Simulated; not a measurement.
# C₂H₃FN₂: single points with varied inputs

Aim: run C₂H₃FN₂ under a spread of inputs, and see what each costs and gives.

Computed with an electronic-structure code, Gaussian basis. Level: the settings change from run to run.

## Step 1: The geometry

An earlier PBE0-D4 in a triple-zeta def2 set relaxation fixed the geometry.

SMILES `FC1N=CN1`, 8 atoms, charge 0, spin multiplicity 1.

Atoms are counted from 1 here; the program's logs count them from 0.

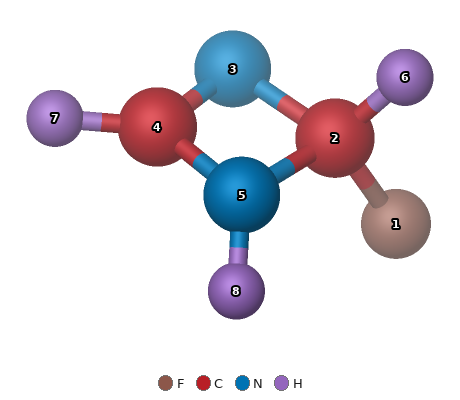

The geometry (fluorine brown, carbon red, nitrogen blue, hydrogen purple); atoms are numbered from 1 in the order of the file.

Coordinates:

```tsv
atom	x (Å)	y (Å)	z (Å)
F1	-1.8351	-0.3359	0.0948
C2	-0.6338	0.0899	0.5394
N3	0.3574	-0.9755	0.7327
C4	0.9997	-0.4199	-0.2317
N5	0.2092	0.6981	-0.5105
H6	-0.7825	0.7316	1.4109
H7	1.9668	-0.6731	-0.6595
H8	-0.1894	0.8280	-1.4320
```

## Step 2: PBE0-DH/aug-pcseg-2

Set apart from the defaults: a grid of angular degree 23, finite nuclei.

Contents of in.yaml:

```yaml
crystal:
  periodic: [false, false, false]
  atoms:
    - {symbol: F, position_ang: [-1.835124, -0.335922, 0.094768]}
    - {symbol: C, position_ang: [-0.633779, 0.089862, 0.539449]}
    - {symbol: N, position_ang: [0.357351, -0.975544, 0.732726]}
    - {symbol: C, position_ang: [0.999690, -0.419912, -0.231663]}
    - {symbol: N, position_ang: [0.209151, 0.698122, -0.510495]}
    - {symbol: H, position_ang: [-0.782533, 0.731561, 1.410882]}
    - {symbol: H, position_ang: [1.966782, -0.673144, -0.659452]}
    - {symbol: H, position_ang: [-0.189436, 0.827979, -1.432015]}
basis:
  gaussian: {orbitals: aug-pcseg-2, final_grid: {core_spheres: 8, valence_spheres: 7, degree: 23}, nuclear_model: gaussian}
hamiltonian: {xc: {name: PBE0-DH}}
output: {forces: true}
```

Run with:

```sh
dft run in.yaml --threads 2 --pin off --events-out ev --progress --plain --max-ram 4352MiB
```

The log of the run:

```text
Functional definition: PBE0-DH
  name "PBE0-DH"
  cite "Brémond & Adamo, J. Chem. Phys. 135, 024106 (2011) doi:10.1063/1.3604569"
  cite "Perdew, Burke & Ernzerhof, Phys. Rev. Lett. 77, 3865 (1996) doi:10.1103/PhysRevLett.77.3865"
  parameter a = 1/2
  parameter c = 1/8
  exchange = (1 - a)*pbe_x + a*exact_x
  correlation = (1 - c)*pbe_c + c*(mp2_os + mp2_ss)
1880 factors; integrals over basis functions are off by at most 7.8e-4 eV
mean field evaluation 1: about -7803.6953 eV, gradient 4.8e1 eV
mean field evaluation 2: about -7803.8428 eV, gradient 4.8e1 eV
mean field evaluation 4: about -7808.2990 eV, gradient 6.5e0 eV
mean field evaluation 8: about -7808.3932 eV, gradient 5.5e-1 eV
mean field evaluation 16: about -7808.3939 eV, gradient 1.5e-4 eV
mean field -7808.39385769 eV, -286.9531815506 hartree, gradient 4.9e-6 eV, S^2 0.000000; 0 other end points of the search recorded, 0 dependent functions left out
5 core orbitals not correlated: weight in the atoms' cores, before any rotation towards them, 1.000 or more for the frozen orbitals, at most 0.000 for the correlated occupied ones
reference -7808.39388705 eV, -286.9531826296 hartree; 14, 14 occupied and 280, 280 virtual orbitals, 1880 factors
second order -31.83350689 eV of doubles, -0.00000000 eV of singles
the calculation of the forces begins
Total energy: -7812.37307541 eV, -287.0994151047 hartree
Atom 0 at    -1.835124    -0.335922     0.094768 Å, force     0.272437     0.081399     0.081523 eV/Å
Atom 1 at    -0.633779     0.089862     0.539449 Å, force    -0.022471     0.015703    -0.010908 eV/Å
Atom 2 at     0.357351    -0.975544     0.732726 Å, force    -0.023602     0.228587    -0.233770 eV/Å
Atom 3 at     0.999690    -0.419912    -0.231663 Å, force    -0.032078    -0.017811     0.082117 eV/Å
Atom 4 at     0.209151     0.698122    -0.510495 Å, force    -0.129740    -0.167794    -0.035483 eV/Å
Atom 5 at    -0.782533     0.731561     1.410882 Å, force     0.025325    -0.130422    -0.171091 eV/Å
Atom 6 at     1.966782    -0.673144    -0.659452 Å, force    -0.177635     0.041650     0.078571 eV/Å
Atom 7 at    -0.189436     0.827979    -1.432015 Å, force     0.087764    -0.051312     0.209043 eV/Å
Dipole moment:     0.196719     0.322412    -0.390400 e Å
```

Run time: 34 s. Hardware: 2 threads of Arm Neoverse V2, shared host; peak memory 1.2 GiB.

Largest force 0.328 eV/Å, dipole 2.61 D.

## Step 3: rPW86-PBE/def2-mTZVP

Options: rVV10 dispersion.

in.yaml, as its differences from that of step 2:

```diff
@@ -12,4 +12,4 @@
 basis:
-  gaussian: {orbitals: aug-pcseg-2, final_grid: {core_spheres: 8, valence_spheres: 7, degree: 23}, nuclear_model: gaussian}
-hamiltonian: {xc: {name: PBE0-DH}}
+  gaussian: {orbitals: def2-mTZVP}
+hamiltonian: {xc: {name: rPW86-PBE}, dispersion: rvv10}
 output: {forces: true}
```

Same command.

The log of the run:

```text
Functional definition: rPW86-PBE+rVV10
  name "rPW86-PBE+rVV10"
  cite "Murray, Lee & Langreth, J. Chem. Theory Comput. 5, 2754 (2009) doi:10.1021/ct900365q"
  cite "Perdew, Burke & Ernzerhof, Phys. Rev. Lett. 77, 3865 (1996) doi:10.1103/PhysRevLett.77.3865"
  cite "Vydrov & Van Voorhis, J. Chem. Phys. 133, 244103 (2010) doi:10.1063/1.3521275"
  cite "Sabatini, Gorni & de Gironcoli, Phys. Rev. B 87, 041108(R) (2013) doi:10.1103/PhysRevB.87.041108"
  parent "pbe"
  exchange = rpw86_x
  correlation = pbe_c + rvv10(6.3, 0.0093)
919 factors; their error is unknown
mean field evaluation 1: about -7822.4450 eV, gradient 6.9e1 eV
mean field evaluation 2: about -7802.5229 eV, gradient 1.1e2 eV
mean field evaluation 4: about -7831.4454 eV, gradient 1.5e1 eV
mean field evaluation 8: about -7831.9034 eV, gradient 1.2e-1 eV
mean field evaluation 16: about -7831.8718 eV, gradient 1.9e-3 eV
mean field -7831.87181227 eV, -287.8159804674 hartree, gradient 2.5e-5 eV, S^2 0.000000; 0 other end points of the search recorded, 0 dependent functions left out
the calculation of the forces begins
reference -7831.87189872 eV, -287.8159836445 hartree; 19, 19 occupied and 85, 85 virtual orbitals, 919 factors
Total energy: -7831.87189872 eV, -287.8159836445 hartree
Atom 0 at    -1.835124    -0.335922     0.094768 Å, force    -1.189346    -0.393123    -0.406361 eV/Å
Atom 1 at    -0.633779     0.089862     0.539449 Å, force     0.195151     0.478809     0.653357 eV/Å
Atom 2 at     0.357351    -0.975544     0.732726 Å, force    -0.040488    -0.951026     0.970236 eV/Å
Atom 3 at     0.999690    -0.419912    -0.231663 Å, force     0.788789    -0.015839    -0.683317 eV/Å
Atom 4 at     0.209151     0.698122    -0.510495 Å, force     0.278254     0.715343    -0.210599 eV/Å
Atom 5 at    -0.782533     0.731561     1.410882 Å, force    -0.002826     0.103224     0.145133 eV/Å
Atom 6 at     1.966782    -0.673144    -0.659452 Å, force     0.156006    -0.028000    -0.060025 eV/Å
Atom 7 at    -0.189436     0.827979    -1.432015 Å, force    -0.185540     0.090612    -0.408426 eV/Å
Dipole moment:     0.152736     0.324346    -0.393249 e Å
```

Wall time 4.7 s (2 threads of Arm Neoverse V2, shared host).

Largest force 1.359 eV/Å, dipole 2.56 D.

## Step 4: B3LYP5/def2-TZVP

This run has a point charge of 0.50 e beside it, the search for lower states set to light.

in.yaml, as its differences from that of step 3:

```diff
@@ -12,4 +12,5 @@
 basis:
-  gaussian: {orbitals: def2-mTZVP}
-hamiltonian: {xc: {name: rPW86-PBE}, dispersion: rvv10}
+  gaussian: {orbitals: def2-TZVP, point_charges: [{charge: 0.50, position_ang: [5.705, -0.533, -0.284]}]}
+hamiltonian: {xc: {name: B3LYP5}}
+scf: {lower_state_search: light}
 output: {forces: true}
```

Same command.

The log of the run:

```text
Functional definition: B3LYP5
  name "B3LYP5"
  cite "Stephens, Devlin, Chabalowski & Frisch, J. Phys. Chem. 98, 11623 (1994) doi:10.1021/j100096a001"
  cite "Becke, Phys. Rev. A 38, 3098 (1988) doi:10.1103/PhysRevA.38.3098"
  cite "Lee, Yang & Parr, Phys. Rev. B 37, 785 (1988) doi:10.1103/PhysRevB.37.785"
  cite "Vosko, Wilk & Nusair, Can. J. Phys. 58, 1200 (1980) doi:10.1139/p80-159"
  parameter a0 = 0.2
  parameter ax = 0.72
  parameter ac = 0.81
  exchange = (1 - a0 - ax)*slater_x + ax*b88_x + a0*exact_x
  correlation = (1 - ac)*vwn5_c + ac*lyp_c
958 factors; their error is unknown
mean field evaluation 1: about -7810.2430 eV, gradient 6.0e1 eV
mean field evaluation 2: about -7803.5273 eV, gradient 8.1e1 eV
mean field evaluation 4: about -7816.9797 eV, gradient 7.2e0 eV
mean field evaluation 8: about -7817.0697 eV, gradient 5.9e-1 eV
mean field evaluation 16: about -7817.0701 eV, gradient 4.4e-5 eV
mean field -7817.07012133 eV, -287.2720283586 hartree, gradient 4.4e-5 eV, S^2 0.000000; 0 other end points of the search recorded, 0 dependent functions left out
the calculation of the forces begins
reference -7817.07032277 eV, -287.2720357613 hartree; 19, 19 occupied and 154, 154 virtual orbitals, 958 factors
Total energy: -7817.07032277 eV, -287.2720357613 hartree
Atom 0 at    -1.835124    -0.335922     0.094768 Å, force    -0.253997    -0.098028    -0.096688 eV/Å
Atom 1 at    -0.633779     0.089862     0.539449 Å, force    -0.324413     0.268814     0.408509 eV/Å
Atom 2 at     0.357351    -0.975544     0.732726 Å, force     0.262541    -0.264501     0.093087 eV/Å
Atom 3 at     0.999690    -0.419912    -0.231663 Å, force     0.198970    -0.121130    -0.066079 eV/Å
Atom 4 at     0.209151     0.698122    -0.510495 Å, force     0.151142     0.218813    -0.249876 eV/Å
Atom 5 at    -0.782533     0.731561     1.410882 Å, force     0.012683    -0.032124    -0.025294 eV/Å
Atom 6 at     1.966782    -0.673144    -0.659452 Å, force    -0.034260    -0.011749    -0.019538 eV/Å
Atom 7 at    -0.189436     0.827979    -1.432015 Å, force    -0.038844     0.044300    -0.067113 eV/Å
Dipole moment:     0.081251     0.335337    -0.368649 e Å
```

Run time: 2.6 s. Hardware: 2 threads of Arm Neoverse V2, shared host.

Largest force 0.587 eV/Å, dipole 2.43 D.

## Step 5: wB97M-V/def2-SVP

in.yaml, as its differences from that of step 4:

```diff
@@ -12,5 +12,3 @@
 basis:
-  gaussian: {orbitals: def2-TZVP, point_charges: [{charge: 0.50, position_ang: [5.705, -0.533, -0.284]}]}
-hamiltonian: {xc: {name: B3LYP5}}
-scf: {lower_state_search: light}
-output: {forces: true}
+  gaussian: {orbitals: def2-SVP}
+hamiltonian: {xc: {name: wB97M-V}}
```

The command is unchanged.

The log of the run:

```text
Functional definition: wB97M-V
  name "wB97M-V"
  cite "Mardirossian & Head-Gordon, J. Chem. Phys. 144, 214110 (2016) doi:10.1063/1.4952647"
  cite "Becke, J. Chem. Phys. 107, 8554 (1997) doi:10.1063/1.475007"
  cite "Vydrov & Van Voorhis, J. Chem. Phys. 133, 244103 (2010) doi:10.1063/1.3521275"
  # Of w^i u^j: cxij and so on, Table III.
  parameter omega = 0.3/bohr
  parameter cx = 0.15
  parameter cx01 = 1.007
  parameter cx10 = 0.259
  parameter css00 = 0.443
  parameter css04 = -1.437
  parameter css10 = -4.535
  parameter css20 = -3.390
  parameter css43 = 4.278
  parameter cos00 = 1.000
  parameter cos10 = 1.358
  parameter cos20 = 2.924
  parameter cos21 = -8.812
  parameter cos60 = -1.390
  parameter cos61 = 9.142
  parameter b = 6.0
  parameter c = 0.01
  gx(w, u) = 1 - cx + cx01*u + cx10*w
  gss(w, u) = css00 + css04*u^4 + css10*w + css20*w^2 + css43*w^4*u^3
  gos(w, u) = cos00 + cos10*w + (cos20 + cos21*u)*w^2 + (cos60 + cos61*u)*w^6
  exchange = spin_sum(e_x_unif_sr(omega)*gx(b97_w, b97_u_x)) + cx*exact_x_sr(omega) + exact_x_lr(omega)
  correlation = spin_sum(e_c_pw_mod_same_spin*gss(b97_w, b97_u_same))
      + integral(e_c_pw_mod_opposite_spin*gos(b97_w_opposite, b97_u_opposite)) + vv10(b, c)
982 factors; their error is unknown
202 factors; integrals over basis functions are off by at most 6.7e-6 eV
mean field evaluation 1: about -7805.6361 eV, gradient 4.3e1 eV
mean field evaluation 2: about -7806.3301 eV, gradient 4.1e1 eV
mean field evaluation 4: about -7809.4201 eV, gradient 2.5e0 eV
mean field evaluation 8: about -7809.4335 eV, gradient 6.3e-2 eV
mean field evaluation 16: about -7809.3867 eV, gradient 1.2e-4 eV
mean field -7809.38669807 eV, -286.9896677617 hartree, gradient 3.9e-5 eV, S^2 0.000000; 0 other end points of the search recorded, 0 dependent functions left out
reference -7809.38672717 eV, -286.9896688311 hartree; 19, 19 occupied and 66, 66 virtual orbitals, 982 factors
Total energy: -7809.38672717 eV, -286.9896688311 hartree
```

Run time: 3.7 s. Hardware: 2 threads of Arm Neoverse V2, shared host.

## Step 6: revPBE/6-31G

Options: relativity set to scalar, high accuracy, the search for lower states set to light.

in.yaml, as its differences from that of step 5:

```diff
@@ -12,3 +12,5 @@
 basis:
-  gaussian: {orbitals: def2-SVP}
-hamiltonian: {xc: {name: wB97M-V}}
+  gaussian: {orbitals: 6-31G}
+hamiltonian: {xc: {name: revPBE}, pseudopotentials: {relativity: scalar}}
+accuracy: high
+scf: {lower_state_search: light}
```

The command is unchanged.

The log of the run:

```text
Functional definition: revPBE
  name "revPBE"
  cite "Zhang & Yang, Phys. Rev. Lett. 80, 890 (1998) doi:10.1103/PhysRevLett.80.890"
  cite "Perdew, Burke & Ernzerhof, Phys. Rev. Lett. 77, 3865 (1996) doi:10.1103/PhysRevLett.77.3865"
  parameter kappa = 1.245
  parameter beta = 0.06672455060314922
  exchange = pbe_x(kappa = kappa, mu = beta*pi^2/3)
  correlation = pbe_c(beta = beta)
1350 factors; integrals over basis functions are off by at most 2.9e-9 eV
mean field evaluation 1: about -7811.2320 eV, gradient 5.3e1 eV
mean field evaluation 2: about -7800.1216 eV, gradient 8.5e1 eV
mean field evaluation 4: about -7817.0304 eV, gradient 7.0e0 eV
mean field evaluation 8: about -7817.1065 eV, gradient 5.7e-1 eV
mean field evaluation 16: about -7817.1073 eV, gradient 3.5e-5 eV
mean field -7817.10732226 eV, -287.2733954674 hartree, gradient 9.0e-9 eV, S^2 0.000000; 0 other end points of the search recorded, 0 dependent functions left out
reference -7817.10732453 eV, -287.2733955507 hartree; 19, 19 occupied and 32, 32 virtual orbitals, 1350 factors
Total energy: -7817.10732453 eV, -287.2733955507 hartree
Relativity: scalar
```

It took 1.6 s on 2 threads of Arm Neoverse V2, shared host.

[end of part 1 of 2]
